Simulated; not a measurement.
# Sr (Fm-3m): ballistic conductance, part 2 of 2

Wanted: the ballistic conductance of Sr (Fm-3m) along low-index directions, as a figure of merit for narrow wires.

unnamed code; plane-wave DFT, PBE, PAW files; ballistic transport by layer matching (Landauer), zero bias.

So far, lead conductance per cell (G₀): step 3 (current along the normal of (100)) 0.802.

## Step 5: Current along the normal of (111)

System of this step: Sr. Symmetry: Fm-3m, No. 225, cubic system. The conventional cell has a = 6.076 Å, b = 6.076 Å, c = 6.076 Å, α = 90.00°, β = 90.00°, γ = 90.00°. Sr has 12 Sr at 4.30 Å nearest. built on the (1 1 1) plane.

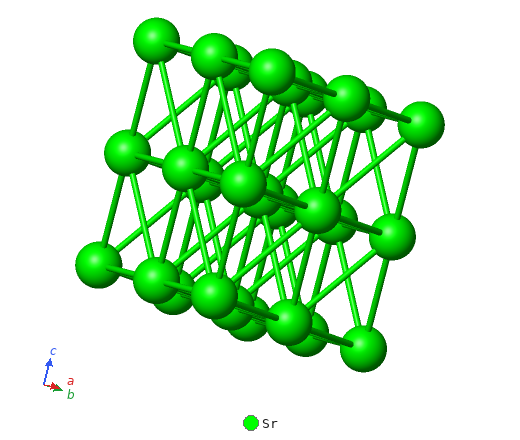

The cell of this step (strontium green). 2×2×2 cells are drawn. Some periodic images of atoms are drawn too.

input.yaml reads:

```yaml
crystal:
  lattice:
    - [4.2963808025, 0.0, 0.0]
    - [-2.1481904012, 3.7207749193, 0.0]
    - [2.1481904012, -1.2402583064, 3.5079802356]
  atoms:
    - { symbol: Sr, position: [0.0, 0.0, 0.0] }
hamiltonian:
  xc: pbe
scf:
  occupations: { method: fermi_dirac, width: 0.1 }
kpoints:
  mp_grid: { grid: [11, 11, 11] }
output:
  transmission:
    leads: [[0, 0]]
    kmesh: [20, 20]
    e_range: [-0.27, 0.27]
    de: 0.036
```

Run with:

```sh
dft run input.yaml --threads 4 --pin off --max-ram 15360MiB --backend cpu --events-out ev --progress --plain --runs-dir out
```

Numbers of over 12 decimals in the logs are rounded to 6 here.

The log of the run:

```text
[...]
Crystal: 1 atoms, lattice volume = 56.078 Å³
Basis set: ecut = 420 eV, 1067 PW (Γ)
Bands: 9, of which v1, the nominal top of the filled ones, is band 5 counted from 1 (4 counted from 0)
Symmetry: 48 space group operations
[...]
k-points: 56 of 1331
[...]
SCF iter   1: F=—  HF=-3544.241819 eV  |F-HF|=—  |Δ(HF+E_count)|=         —  Δρ=7.85e-4  dr2=5.22e-4  ethr=1.77e-3  ⟨swp⟩=6.6  Hψ=4375  notcnv=0
[...]
SCF iter   6: F=-3544.242353 eV  HF=-3544.242353 eV  |F-HF|=3.49e-9  |Δ(HF+E_count)|=   3.73e-8  Δρ=5.34e-6  dr2=7.06e-9  ethr=1.00e-9  ⟨swp⟩=3.9  Hψ=2092  notcnv=0
SCF 1 converged in 6 iterations: F = -3544.242353 eV  dr2 = 7.06e-9
[...]
transmission: 30 of 264 steps passed
transmission: 54 of 264 steps passed
[...]
transmission: 264 of 264 steps passed
Second SCF, for the conductance: iteration 1, dr2 5.317e-5 eV
Second SCF, for the conductance: iteration 2, dr2 1.365e-5 eV
Second SCF, for the conductance: iteration 3, dr2 3.279e-8 eV
transmission: 30 of 264 steps passed
transmission: 54 of 264 steps passed
[...]
transmission: 264 of 264 steps passed
SCF converged after 6 iterations
Free energy (F): -3544.242353 eV
[...]
Internal energy: -3544.200120 eV  (E = F + TS)
E sigma→0 (E₀):  -3544.221236 eV
Entropy (-TS):   -0.042233 eV (-42.233 meV/atom)
Fermi energy:    4.912726 eV
[...]
--- Band table (eV; the first three rows and the last of 56) ---
[...]
--- Transmission ---
  basis      : 139 plane waves across, 6 finite elements along
  points     : 44, standing for a mesh of 20 x 20
[...]
crystal 0  : Sr1, at the sites [0, 0], period 3.5080 Å: whole cells are its period
[...]
filled         : 0.0 meV under the level at which it is neutral
    channels       : 8.100000e-1 a spin
[...]
slowest decay  : 0.0048 /Å at (0.2000, 0.1500)
```

Run time: 2.5 min. Hardware: 4 threads of Arm Neoverse V1, shared host; peak memory 0.98 GiB.

Numbers from this step:

| Item | Value |
| --- | --- |
| free energy | -3544.2424 eV |
| energy at zero smearing | -3544.2212 eV |
| Fermi energy | 4.913 eV |
| cell area | 15.99 Å² |
| ballistic conductance of the lead | 3.06e14 S/m² |
| estimated errors of the lead's conductance | 0.1, 10.4, 0 % (band edges, k-mesh, distance from neutral) |
| lead conductance per cell | 0.6315 G₀ |

Per spin. The open channels, zone mean, lead by energy, zero at the Fermi level:

```tsv
energy (eV)	open channels, zone mean, lead
-0.270	0.66
-0.234	0.645
-0.198	0.615
-0.162	0.555
-0.126	0.525
-0.090	0.495
-0.054	0.435
-0.018	0.45
0.018	0.81
0.054	0.745
0.090	0.79
0.126	0.85
0.162	0.895
0.198	0.88
0.234	0.97
0.270	1.03
```

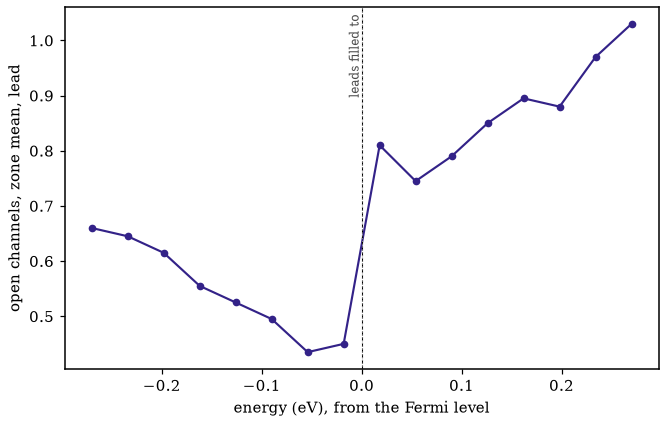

Open channels, zone mean, lead against energy.

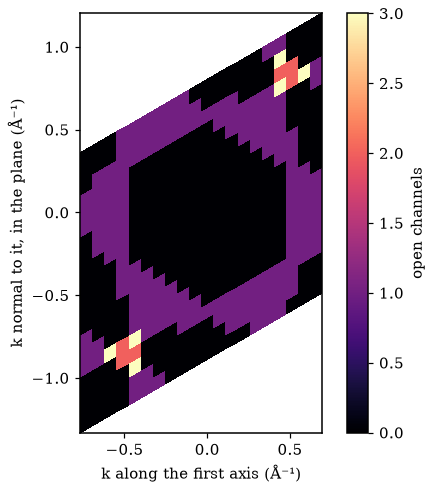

Open channels over k1 and k2. At -0.0180 eV from the Fermi level (the log's summary may quote the solved energy on the other side of it).

K parallel (0, 0); listed up to 1.5 Å⁻¹. Table of Im kz of the slowest decaying states by energy, zero at the Fermi level:

```tsv
energy (eV)	decay 1 (Å⁻¹)	decay 2 (Å⁻¹)	decay 3 (Å⁻¹)	decay 4 (Å⁻¹)
-0.270	0.114	0.684	0.788	0.880
-0.234	0.110	0.678	0.784	0.874
-0.198	0.105	0.673	0.779	0.869
-0.162	0.0980	0.667	0.774	0.863
-0.126	0.0901	0.662	0.769	0.857
-0.090	0.0805	0.656	0.764	0.851
-0.054	0.0682	0.651	0.759	0.845
-0.018	0.0516	0.646	0.754	0.839
0.018	0.0221	0.640	0.749	0.833
0.054	0.635	0.744	0.827	1.04
0.090	0.630	0.739	0.821	1.04
0.126	0.625	0.734	0.815	1.03
0.162	0.619	0.729	0.809	1.03
0.198	0.614	0.723	0.802	1.03
0.234	0.609	0.718	0.796	1.02
0.270	0.604	0.713	0.790	1.02
```

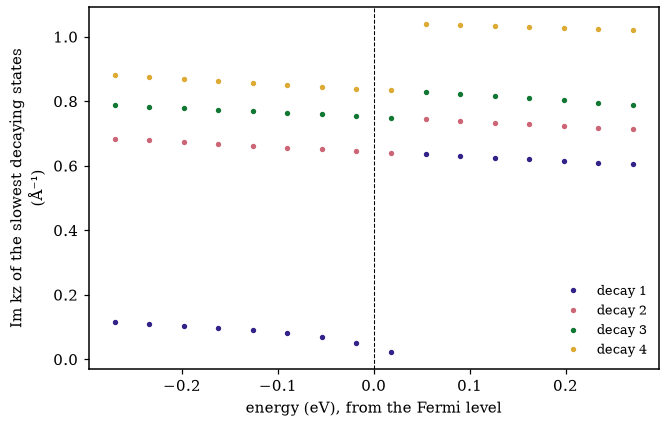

Im kz of the slowest decaying states, plotted against energy.

The ballistic conductance of the lead is 3.1e14 S/m², 3.9 % over the 2.9e14 S/m² of the last finished run, within the error estimates, leads' steps apart, of 9.5 and 10 %.

## Step 6: Figures of merit

This step: plane-wave DFT, PBE, PAW files; ballistic transport by layer matching (Landauer), zero bias; Drude sums at 300 K from the states by energy.

This step gave:

* neutral level: 0.03306 eV from the run's Fermi level
* DOS at the Fermi level: 1.853 states/eV a cell
* DOS at the Fermi level per atom: 1.853 states/eV an atom
* plasma energies: 2.558, 2.558, 2.558 eV
* r.m.s. Fermi speed: 275293 m/s
* resistivity × relaxation time, principal values: 7.48e-21, 7.48e-21, 7.48e-21 Ω m s
* resistivity × relaxation time: 7.48e-21 Ω m s

Conductivity over relaxation time, 300 K, Cartesian axes of the cell (S/(m s)):

```
133771000000000000000                   465                   465
                  465 133771000000000000000                  -465
                  465                  -465 133771000000000000000
```

The density of states, thermal kernel of 300 K has structure finer than the step of the table below, so its rows give means over 0.2 eV, whole bins alone (the curve runs from -1.5 to 1.5 eV). Peaks (eV: height): 0.05: 1.87, 0.40: 2.84, 0.90: 2.69.

The density of states, thermal kernel of 300 K by energy, zero at the neutral level; means over each step:

```tsv
energy (eV)	density of states, thermal kernel of 300 K (states/eV a cell)
-1.4	0.652
-1.2	0.780
-1.0	0.892
-0.8	0.909
-0.6	0.987
-0.4	0.916
-0.2	0.815
0.0	1.51
0.2	1.53
0.4	2.51
0.6	2.05
0.8	2.52
1.0	2.39
1.2	1.71
1.4	1.41
```

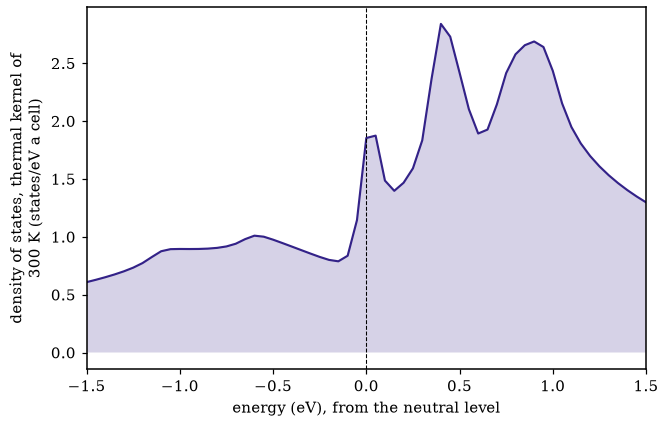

Density of states, thermal kernel of 300 K against energy.

Table of squared plasma energy, xx = yy = zz by chemical potential, zero at the neutral level:

```tsv
chemical potential (eV)	squared plasma energy, xx = yy = zz (eV²)
-1.4	15.7
-1.2	17.1
-1.0	17.7
-0.8	17.5
-0.6	16.4
-0.4	14.3
-0.2	10.8
0.0	6.55
0.2	13.4
0.4	14.9
0.6	11.6
0.8	12.6
1.0	14.9
1.2	15.8
1.4	15.6
```

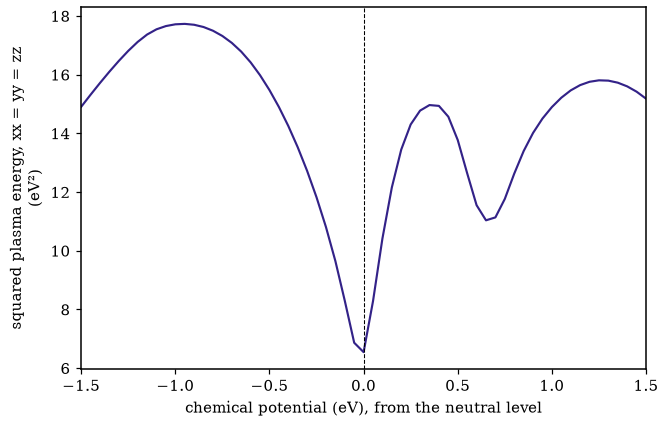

Squared plasma energy, xx = yy = zz against chemical potential.

The last column is rho x lambda for a spherical Fermi surface alone. Sharvin, by row:

```tsv
run	G per area (S/m²)	0.75 / (G per area) (Ω m²)
hkl100	3.37e14	2.23e-15
hkl110	2.95e14	2.55e-15
hkl111	3.06e14	2.45e-15
```

## Step 7: Transmission mesh of span 20 Å

This rung of the mesh ladder takes 6×6 points.

This step: plane-wave DFT, PBE, PAW files; ballistic transport by layer matching (Landauer), zero bias.

input.yaml, the sections that differ from step 5:

```yaml
output:
  transmission: { leads: [[0, 0]], kmesh: [6, 6], e_range: [-0.27, 0.27], de: 0.036 }
# crystal, hamiltonian, scf, kpoints: as in step 5
```

The log of the run:

```text
[...]
Crystal: 1 atoms, lattice volume = 56.078 Å³
Basis set: ecut = 420 eV, 1067 PW (Γ)
Bands: 9, of which v1, the nominal top of the filled ones, is band 5 counted from 1 (4 counted from 0)
Symmetry: 48 space group operations
[...]
k-points: 56 of 1331
[...]
SCF iter   1: F=—  HF=-3544.241819 eV  |F-HF|=—  |Δ(HF+E_count)|=         —  Δρ=7.85e-4  dr2=5.22e-4  ethr=1.77e-3  ⟨swp⟩=6.6  Hψ=4375  notcnv=0
[...]
SCF iter   6: F=-3544.242353 eV  HF=-3544.242353 eV  |F-HF|=3.49e-9  |Δ(HF+E_count)|=   3.73e-8  Δρ=5.34e-6  dr2=7.06e-9  ethr=1.00e-9  ⟨swp⟩=3.9  Hψ=2092  notcnv=0
SCF 1 converged in 6 iterations: F = -3544.242353 eV  dr2 = 7.06e-9
[...]
transmission: 6 of 42 steps passed
transmission: 12 of 42 steps passed
[...]
transmission: 42 of 42 steps passed
Second SCF, for the conductance: iteration 1, dr2 7.210e-5 eV
Second SCF, for the conductance: iteration 2, dr2 1.825e-5 eV
Second SCF, for the conductance: iteration 3, dr2 5.553e-8 eV
transmission: 6 of 42 steps passed
transmission: 12 of 42 steps passed
[...]
transmission: 42 of 42 steps passed
SCF converged after 6 iterations
Free energy (F): -3544.242353 eV
[...]
Internal energy: -3544.200120 eV  (E = F + TS)
E sigma→0 (E₀):  -3544.221236 eV
Entropy (-TS):   -0.042233 eV (-42.233 meV/atom)
Fermi energy:    4.912726 eV
[...]
--- Band table (eV; the first three rows and the last of 56) ---
[...]
--- Transmission ---
  basis      : 139 plane waves across, 6 finite elements along
  points     : 7, standing for a mesh of 6 x 6
[...]
crystal 0  : Sr1, at the sites [0, 0], period 3.5080 Å: whole cells are its period
[...]
filled         : 5.8 meV over the level at which it is neutral
    channels       : 8.333333e-1 a spin
[...]
slowest decay  : 0.0193 /Å at (0.3333, 0.0000)
```

Run time: 36 s. Hardware: 4 threads; peak memory 0.76 GiB.

The run finished with changed settings (output.transmission.kmesh = [6, 6]); it serves as a test.

## Step 8: Transmission mesh of span 40 Å

This rung of the mesh ladder takes 12×12 points.

input.yaml, the sections that differ from step 7:

```yaml
output:
  transmission:
    leads: [[0, 0]]
    kmesh: [12, 12]
    e_range: [-0.27, 0.27]
    de: 0.036
# crystal, hamiltonian, scf, kpoints: as in step 7
```

The log of the run:

```text
[...]
Crystal: 1 atoms, lattice volume = 56.078 Å³
Basis set: ecut = 420 eV, 1067 PW (Γ)
Bands: 9, of which v1, the nominal top of the filled ones, is band 5 counted from 1 (4 counted from 0)
Symmetry: 48 space group operations
[...]
k-points: 56 of 1331
[...]
SCF iter   1: F=—  HF=-3544.241819 eV  |F-HF|=—  |Δ(HF+E_count)|=         —  Δρ=7.85e-4  dr2=5.22e-4  ethr=1.77e-3  ⟨swp⟩=6.6  Hψ=4375  notcnv=0
[...]
SCF iter   6: F=-3544.242353 eV  HF=-3544.242353 eV  |F-HF|=3.49e-9  |Δ(HF+E_count)|=   3.73e-8  Δρ=5.34e-6  dr2=7.06e-9  ethr=1.00e-9  ⟨swp⟩=3.9  Hψ=2092  notcnv=0
SCF 1 converged in 6 iterations: F = -3544.242353 eV  dr2 = 7.06e-9
[...]
transmission: 12 of 114 steps passed
transmission: 24 of 114 steps passed
[...]
transmission: 114 of 114 steps passed
Second SCF, for the conductance: iteration 1, dr2 3.796e-5 eV
Second SCF, for the conductance: iteration 2, dr2 1.016e-5 eV
Second SCF, for the conductance: iteration 3, dr2 4.118e-9 eV
transmission: 12 of 114 steps passed
transmission: 24 of 114 steps passed
[...]
transmission: 114 of 114 steps passed
SCF converged after 6 iterations
Free energy (F): -3544.242353 eV
[...]
Internal energy: -3544.200120 eV  (E = F + TS)
E sigma→0 (E₀):  -3544.221236 eV
Entropy (-TS):   -0.042233 eV (-42.233 meV/atom)
Fermi energy:    4.912726 eV
[...]
--- Band table (eV; the first three rows and the last of 56) ---
[...]
--- Transmission ---
  basis      : 139 plane waves across, 6 finite elements along
  points     : 19, standing for a mesh of 12 x 12
[...]
crystal 0  : Sr1, at the sites [0, 0], period 3.5080 Å: whole cells are its period
[...]
filled         : 0.0 meV over the level at which it is neutral
    channels       : 8.333333e-1 a spin
[...]
slowest decay  : 0.0176 /Å at (0.3333, 0.0000)
```

Elapsed: 68 s, on 4 threads; peak memory 0.72 GiB; 3.2 min of CPU time.

The run finished with changed settings (output.transmission.kmesh = [12, 12]); it serves as a test.

## Step 9: Transmission mesh of span 130 Å: output.transmission.kmesh = [38, 38]

This rung of the mesh ladder takes 38×38 points.

Edit input.yaml of step 8 so:

```diff
@@ -16,3 +16,3 @@
     leads: [[0, 0]]
-    kmesh: [12, 12]
+    kmesh: [38, 38]
     e_range: [-0.27, 0.27]
```

The log of the run:

```text
[...]
Crystal: 1 atoms, lattice volume = 56.078 Å³
Basis set: ecut = 420 eV, 1067 PW (Γ)
Bands: 9, of which v1, the nominal top of the filled ones, is band 5 counted from 1 (4 counted from 0)
Symmetry: 48 space group operations
[...]
k-points: 56 of 1331
[...]
SCF iter   1: F=—  HF=-3544.241819 eV  |F-HF|=—  |Δ(HF+E_count)|=         —  Δρ=7.85e-4  dr2=5.22e-4  ethr=1.77e-3  ⟨swp⟩=6.6  Hψ=4375  notcnv=0
[...]
SCF iter   6: F=-3544.242353 eV  HF=-3544.242353 eV  |F-HF|=3.49e-9  |Δ(HF+E_count)|=   3.73e-8  Δρ=5.34e-6  dr2=7.06e-9  ethr=1.00e-9  ⟨swp⟩=3.9  Hψ=2092  notcnv=0
SCF 1 converged in 6 iterations: F = -3544.242353 eV  dr2 = 7.06e-9
[...]
transmission: 84 of 840 steps passed
transmission: 168 of 840 steps passed
[...]
transmission: 840 of 840 steps passed
Second SCF, for the conductance: iteration 1, dr2 4.914e-5 eV
Second SCF, for the conductance: iteration 2, dr2 1.268e-5 eV
Second SCF, for the conductance: iteration 3, dr2 2.801e-8 eV
transmission: 84 of 840 steps passed
transmission: 168 of 840 steps passed
[...]
transmission: 840 of 840 steps passed
SCF converged after 6 iterations
Free energy (F): -3544.242353 eV
[...]
Internal energy: -3544.200120 eV  (E = F + TS)
E sigma→0 (E₀):  -3544.221236 eV
Entropy (-TS):   -0.042233 eV (-42.233 meV/atom)
Fermi energy:    4.912726 eV
[...]
--- Band table (eV; the first three rows and the last of 56) ---
[...]
--- Transmission ---
  basis      : 139 plane waves across, 6 finite elements along
  points     : 140, standing for a mesh of 38 x 38
[...]
crystal 0  : Sr1, at the sites [0, 0], period 3.5080 Å: whole cells are its period
[...]
filled         : 0.1 meV over the level at which it is neutral
    channels       : 7.977839e-1 a spin
[...]
slowest decay  : 0.0013 /Å at (0.1842, 0.1579)
```

Elapsed: 9.1 min, on 4 threads; peak memory 6.8 GiB; 27 min of CPU time.

This step gave:

* ballistic conductance of the lead: 3.02e14 S/m²
* estimated errors of the lead's conductance: 0, 1.6, 0 % (band edges, k-mesh, distance from neutral)
* lead conductance per cell: 0.6232 G₀

Per spin. Open channels, zone mean, lead against energy, zero at the Fermi level:

```tsv
energy (eV)	open channels, zone mean, lead
-0.270	0.648
-0.234	0.632
-0.198	0.598
-0.162	0.569
-0.126	0.536
-0.090	0.507
-0.054	0.461
-0.018	0.424
0.018	0.798
0.054	0.751
0.090	0.767
0.126	0.801
0.162	0.867
0.198	0.938
0.234	0.963
0.270	1.02
```

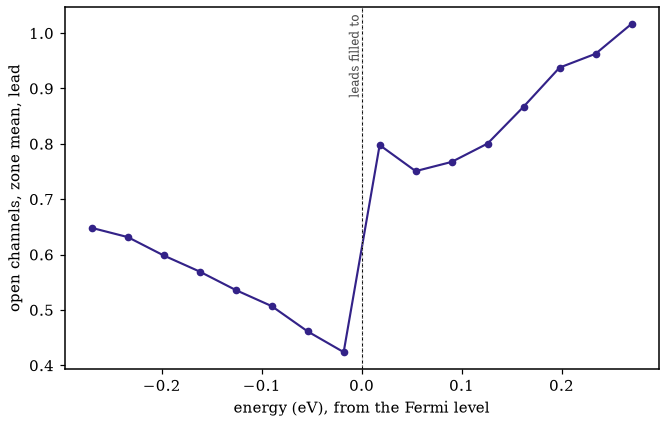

Open channels, zone mean, lead, plotted against energy.

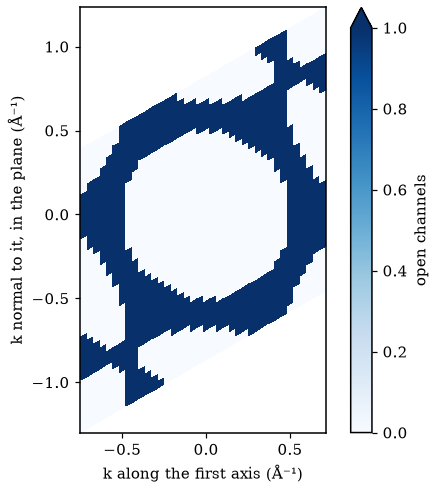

Open channels over k1 and k2. At -0.0180 eV from the Fermi level (the log's summary may quote the solved energy on the other side of it).

K parallel (0, 0); listed up to 1.5 Å⁻¹. The Im kz of the slowest decaying states by energy, zero at the Fermi level:

```tsv
energy (eV)	decay 1 (Å⁻¹)	decay 2 (Å⁻¹)	decay 3 (Å⁻¹)	decay 4 (Å⁻¹)
-0.270	0.115	0.684	0.788	0.880
-0.234	0.110	0.678	0.784	0.874
-0.198	0.105	0.673	0.779	0.869
-0.162	0.0982	0.667	0.774	0.863
-0.126	0.0903	0.662	0.769	0.857
-0.090	0.0807	0.657	0.764	0.851
-0.054	0.0685	0.651	0.759	0.845
-0.018	0.0520	0.646	0.754	0.840
0.018	0.0232	0.640	0.749	0.833
0.054	0.635	0.744	0.827	1.04
0.090	0.630	0.739	0.821	1.04
0.126	0.625	0.734	0.815	1.03
0.162	0.620	0.729	0.809	1.03
0.198	0.614	0.723	0.803	1.03
0.234	0.610	0.718	0.796	1.02
0.270	0.605	0.713	0.790	1.02
```

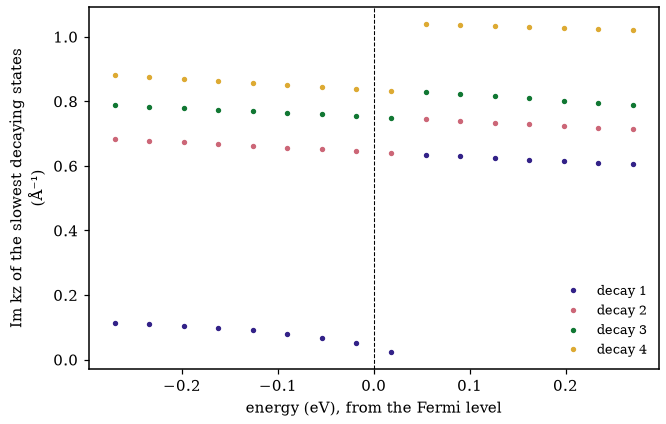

Im kz of the slowest decaying states against energy.

## Step 10: Conductance against the mesh

This step: plane-wave DFT, PBE, PAW files; ballistic transport by layer matching (Landauer), zero bias; conductance against the mesh across the current.

The ballistic conductance of the lead by span of the mesh:

```tsv
span of the mesh (Å)	ballistic conductance of the lead (S/m²)
20.0	3.4e14
40.0	3.1e14
70.0	3.1e14
130.0	3.0e14
```

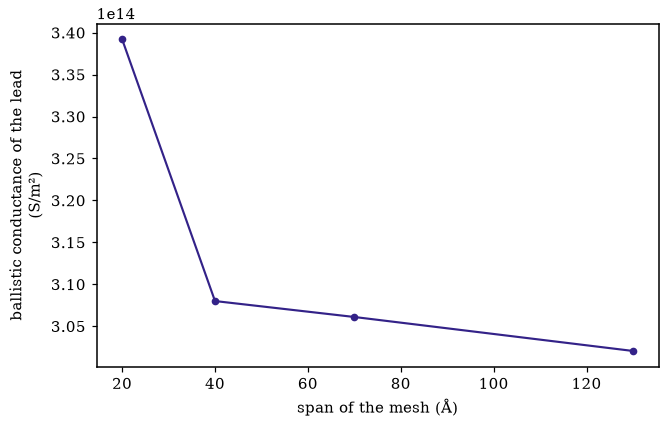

Ballistic conductance of the lead against span of the mesh.

## Step 11: Outcome

```yaml
sharvin_conductance_along_the_normal_of_100: 3.4e14 S/m²
sharvin_conductance_along_the_normal_of_110: 2.9e14 S/m²
sharvin_conductance_along_the_normal_of_111: 3.1e14 S/m²
dos_at_the_fermi_level_per_atom: 1.85 states/eV an atom
r_m_s_fermi_speed: 2.8e5 m/s
resistivity_x_relaxation_time: 7.5e-21 Ω m s
```

Sr (Fm-3m) conducts ballistically at 0.29 to 0.34×10¹⁵ S/m², below copper's free-electron value, G0 k_F²/4π = 1.14×10¹⁵ S/m² for k_F = 1.36 Å⁻¹. The mean over these directions is 0.31×10¹⁵ S/m²; for a spherical Fermi surface 3/(4 G/A) would give ρλ = 24×10⁻¹⁶ Ω m², and narrow wires want a small ρλ. The best direction conducts 14 % more than the worst; with an error estimate of up to 10 % on each value, that isn't resolved. This Fermi surface has several sheets, so the spherical formula is a guide alone. With the measured resistivity, 13.5 µΩ cm at 300 K (CRC Handbook of Chemistry and Physics, 84th ed., 2003, Electrical Resistivity of Pure Metals), ρτ gives a relaxation time of 55 fs and a mean free path near 15 nm. A ballistic conductance counts channels; it says nothing of how often electrons scatter. Among the rungs at advised settings, the program's error estimates for the conductances, leads' steps apart, run from 6.7 to 10 %.

[Logs are printed without paths, hosts, clocks, repeated set-up lines and the standing remarks that a program may print on its own settings, such as how far it seeks lower states.]

[Hosts, paths, dates, database ids (printed as entryN), source tags and the programs' standing remarks are cut or masked in the printed files.]
